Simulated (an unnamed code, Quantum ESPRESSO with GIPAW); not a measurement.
# Solid-state NMR of AlPO4 by GIPAW, part 2 of 2

Wanted: NMR shieldings and quadrupolar couplings for each site of AlPO4.

Quantum ESPRESSO with GIPAW; PBEsol.

So far. Step 3 (GIPAW: job nmr): In this run the largest span is that of O (site symmetry 1), with principal values 155.2, 156.2 and 250.4 ppm.

### Step 4. Quadrupolar couplings

Level of this step: DFT, PBEsol, plane-wave PAW, default files, scalar-relativistic, field gradients (unnamed code).

27Al and 17O have a quadrupole moment, which couples to the field gradient and broadens the lines. The gradient is a property of the ground-state density and needs no response; it is taken from a second code that counts the whole PAW charge. C_Q = eQV_zz/h, with Q = 0.1466 barn for 27Al, -0.02558 barn for 17O.

This step: DFT, PBEsol, plane-wave PAW, default files (PAW set soft_2), scalar-relativistic, field gradients (unnamed code), on the same atoms.

File input.yaml:

```yaml
crystal:
  lattice:
    - [5.1133435699, 0.0, 0.0]
    - [-2.5566717849, 4.4282854298, 0.0]
    - [0.0, 0.0, 11.25435508]
  atoms:
    - { symbol: P, position: [0.0, 0.5, 0.33333333] }
    - { symbol: P, position: [0.5, 0.5, 0.66666667] }
    - { symbol: P, position: [0.5, 0.0, 0.0] }
    - { symbol: Al, position: [0.5, 0.0, 0.5] }
    - { symbol: Al, position: [0.0, 0.5, 0.83333333] }
    - { symbol: Al, position: [0.5, 0.5, 0.16666667] }
    - { symbol: O, position: [0.2239256011, 0.807183183, 0.9223668827] }
    - { symbol: O, position: [0.5832575819, 0.807183183, 0.0776331173] }
    - { symbol: O, position: [0.5832575819, 0.7760743989, 0.5890335427] }
    - { symbol: O, position: [0.7760743989, 0.192816817, 0.9223668827] }
    - { symbol: O, position: [0.192816817, 0.7760743989, 0.4109664573] }
    - { symbol: O, position: [0.192816817, 0.4167424181, 0.2557002127] }
    - { symbol: O, position: [0.807183183, 0.2239256011, 0.4109664573] }
    - { symbol: O, position: [0.4167424181, 0.2239256011, 0.5890335427] }
    - { symbol: O, position: [0.4167424181, 0.192816817, 0.0776331173] }
    - { symbol: O, position: [0.2239256011, 0.4167424181, 0.7442997873] }
    - { symbol: O, position: [0.807183183, 0.5832575819, 0.2557002127] }
    - { symbol: O, position: [0.7760743989, 0.5832575819, 0.7442997873] }
kpoints:
  mp_grid: { grid: [4, 4, 2] }
scf:
  occupations: { method: fixed }
hamiltonian:
  xc: pbesol
  pseudopotentials: { kind: paw, frozen_core: stored }
output:
  forces: false
  stress: false
  efg: { quadrupole_moments_barn: { Al: 0.1466, O: -0.02558 } }
```

Started as:

```bash
dft run input.yaml --threads 4 --pin off --max-ram 16384MiB --backend cpu --events-out ev --progress --plain --runs-dir out
```

The program printed:

```text
[... set-up, SCF cycles and energies left out ...]
--- PAW observables at the nuclei: V_zz in 10²¹ V/m², potentials from the cell's mean, atoms counted from 1 ---
  atom   1  P  V_zz =    +0.461453   η = 0.5363   by run symmetry: allowed
  atom   2  P  V_zz =    +0.461453   η = 0.5363   by run symmetry: allowed
  atom   3  P  V_zz =    +0.461453   η = 0.5363   by run symmetry: allowed
  atom   4  Al V_zz =    +0.973899   η = 0.4664   by run symmetry: allowed   C_q = +3.4523 MHz
  atom   5  Al V_zz =    +0.973899   η = 0.4664   by run symmetry: allowed   C_q = +3.4523 MHz
  atom   6  Al V_zz =    +0.973899   η = 0.4664   by run symmetry: allowed   C_q = +3.4523 MHz
  atom   7  O  V_zz =   +11.009824   η = 0.0582   by run symmetry: allowed   C_q = -6.8098 MHz
  atom   8  O  V_zz =   +11.009824   η = 0.0582   by run symmetry: allowed   C_q = -6.8098 MHz
  atom   9  O  V_zz =   +11.009824   η = 0.0582   by run symmetry: allowed   C_q = -6.8098 MHz
  atom  10  O  V_zz =   +11.009824   η = 0.0582   by run symmetry: allowed   C_q = -6.8098 MHz
  atom  11  O  V_zz =   +11.009824   η = 0.0582   by run symmetry: allowed   C_q = -6.8098 MHz
  atom  12  O  V_zz =   +11.009824   η = 0.0582   by run symmetry: allowed   C_q = -6.8098 MHz
  atom  13  O  V_zz =   +11.009824   η = 0.0582   by run symmetry: allowed   C_q = -6.8098 MHz
  atom  14  O  V_zz =   +11.009824   η = 0.0582   by run symmetry: allowed   C_q = -6.8098 MHz
  atom  15  O  V_zz =   +11.009824   η = 0.0582   by run symmetry: allowed   C_q = -6.8098 MHz
  atom  16  O  V_zz =   +11.009824   η = 0.0582   by run symmetry: allowed   C_q = -6.8098 MHz
  atom  17  O  V_zz =   +11.009824   η = 0.0582   by run symmetry: allowed   C_q = -6.8098 MHz
  atom  18  O  V_zz =   +11.009824   η = 0.0582   by run symmetry: allowed   C_q = -6.8098 MHz
[the lines on potentials at the nuclei are left out]
```

Wall time 2.8 s (4 threads of Arm Neoverse V1, shared host); peak memory 0.58 GiB; 8.4 s of CPU time.

Among nuclei of half-integer spin the second-order effect is largest for 17O on O (spin 5/2, C_Q -6.81 MHz): at 9.4 T it moves the centre of gravity of the MAS line by -95 ppm from δ_iso, and by a quarter of that at twice the field, by δ_Q = −(3/40)(C_Q/ν0)²(1 + η²/3)[I(I+1) − 3/4]/[I²(2I−1)²] × 10⁶ ppm with ν0 = 54.3 MHz.

### Step 5. Sites, surroundings and shifts

Covalently bonded atoms count as neighbours within 1.18 times the sum of their radii. Otherwise a cation's neighbours lie within 1.2 times its shortest bond (1.3 for large cations, each anion's radius taken off where they differ), and an anion's are the cations that count it.

```
site  atom no.  atoms in cell           surroundings     bonds (Å)  σ_iso (ppm)  C_Q (MHz)   η_Q
   P         1              3           PO4, Q4(4Al)         1.529        315.7          -     -
  Al         4              3                   AlO4         1.727        516.1       3.45  0.47
   O         7             12  bridging Al-O-P, 154°  1.53 to 1.73        187.3      -6.81  0.06
```

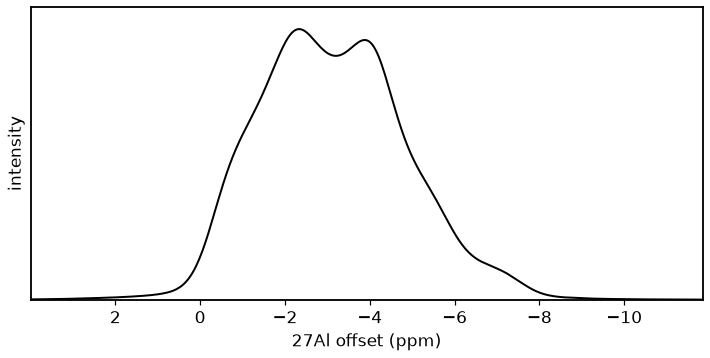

Simulated spectrum: 27Al fast MAS, 14.1 T (156.6 MHz), central transition to second order, lines broadened by 1 ppm; the axis counts ppm from the isotropic position of Al, as −Δσ; rigid lattice, with dipolar and J couplings and satellite transitions left out. Most prominent maxima (ppm: height): -2.3: 1.00, -3.9: 0.96.

### Step 6. Results

- 31P shielding without shape term: 315.7 ppm
- 27Al shielding without shape term: 516.1 ppm
- 27Al size of C_Q: 3.45 MHz
- 17O shielding without shape term: 187.3 ppm
- 17O size of C_Q: 6.81 MHz

31P has one site (PO4, Q4(4Al)), with isotropic shielding 315.7 ppm (shape term left out). A shift needs a reference, δ = σ_ref − σ, fixed on measured compounds; with this compound left out, the line does not reach these shieldings, so none is given. No sound run at another cutoff or mesh is at hand, so convergence rests on the f-sum rule and on experience with these files. In PBE checks against another PAW code, field gradients made this way came out (cores as stored) 4 to 9 % larger on O (three silicas and corundum) and 6 % smaller on Al (corundum alone). This build of gipaw.x prints that it is not audited and that its numbers are no references by themselves. It also reports spline_ps as false although the input sets it; why was not traced. The field gradients use PAW files made for PBE.

[Banner, clock, file and message-heading lines were taken out of the pw.x and gipaw.x logs.]

[Logs are printed without paths, hosts, clocks, repeated set-up lines and the standing remarks that a program may print on its own settings, such as how far it seeks lower states.]

[Hosts, paths, dates, database ids (printed as entryN), source tags and the programs' standing remarks are cut or masked in the printed files.]

[Where no reference line passes its bar on scatter, no shift is given, so a measured shift of this compound may stand uncompared.]

[This study's Quantum ESPRESSO runs used a patched development version (8.0dev).]
